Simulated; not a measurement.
# V_O(1) in CaWO₄: formation energy and charge states

An O vacancy (V_O(1)) in CaWO₄ (C2/c), in a supercell of 96 atoms, by HSE06, at geometries from PBEsol. The number in brackets tells inequivalent sites apart, in the order of the run's input. Formation energies are given with chemical potentials of the pure elements. For O this is the O-rich limit, where the defect costs the most; other conditions shift all charge states alike. Each straight piece belongs to one charge state, whose charge is the slope; dots mark the transition levels.

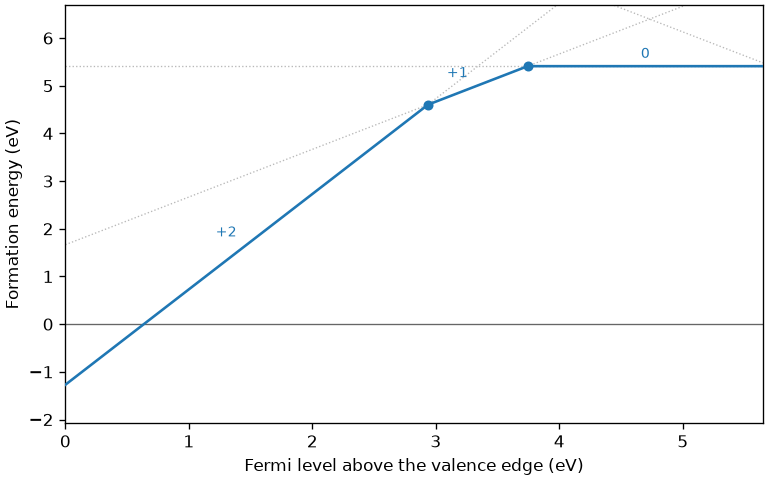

**Which charge state is the lowest with the Fermi level 4.5 eV above the valence edge, and what does the defect cost there?** 0, at 5.41 eV.

**Where is the level ε(+2/+1)?** 2.94 eV above the valence edge, which is 2.71 eV below the conduction edge.

Where a line runs below zero the crystal would take up the defect until the Fermi level has moved. Charge states from +2 to −1 were run. Charged states carry corrections for the periodic images and the potential's zero, of up to 0.44 eV. The gap is 5.65 eV in HSE06.

Unless a measurement is named, the values are calculated.

Wall times in the study that this comes from, which may hold more runs than are used here, on shared hosts:

| run | level | formula | atoms | charge | k-mesh | cutoff | hardware | wall time |
| --- | --- | --- | --- | --- | --- | --- | --- | --- |
| SCF and fields at the nuclei, from a saved state | HSE06, spin-polarised | Ca16W16O63 | 95 | -1 | 1×1×1 | 420 eV | 1 × NVIDIA GB200 with 32 threads of Arm Neoverse V2 | 23 s |
| SCF, from a saved state | HSE06 | Ca16W16O63 | 95 | 0 | 1×1×1 | 420 eV | 1 × NVIDIA GB200 with 32 threads of Arm Neoverse V2 | 9.5 s |
| SCF and fields at the nuclei, from a saved state | HSE06, spin-polarised | Ca16W16O63 | 95 | +1 | 1×1×1 | 420 eV | 1 × NVIDIA GB200 with 32 threads of Arm Neoverse V2 | 22 s |
| SCF, from a saved state | HSE06 | Ca16W16O63 | 95 | +2 | 1×1×1 | 420 eV | 1 × NVIDIA GB200 with 32 threads of Arm Neoverse V2 | 9.9 s |
| SCF | HSE06 | Ca16W16O63 | 95 | 0 | 1×1×1 | 420 eV | 1 × NVIDIA GB200 with 32 threads of Arm Neoverse V2 | 8.8 s |
| SCF and bands | HSE06 | CaWO4 | 24 | 0 | 1×2×2 | 420 eV | 1 × NVIDIA GB200 with 32 threads of Arm Neoverse V2 | 5.5 min |
| place-levels (post-processing) | HSE06 | Ca16W16O63 | 95 | 0 | – | – | 32 threads of Arm Neoverse V2 | 0.28 s |

Each time is that of one step. Some steps read the files of earlier runs, which need not all be listed here.
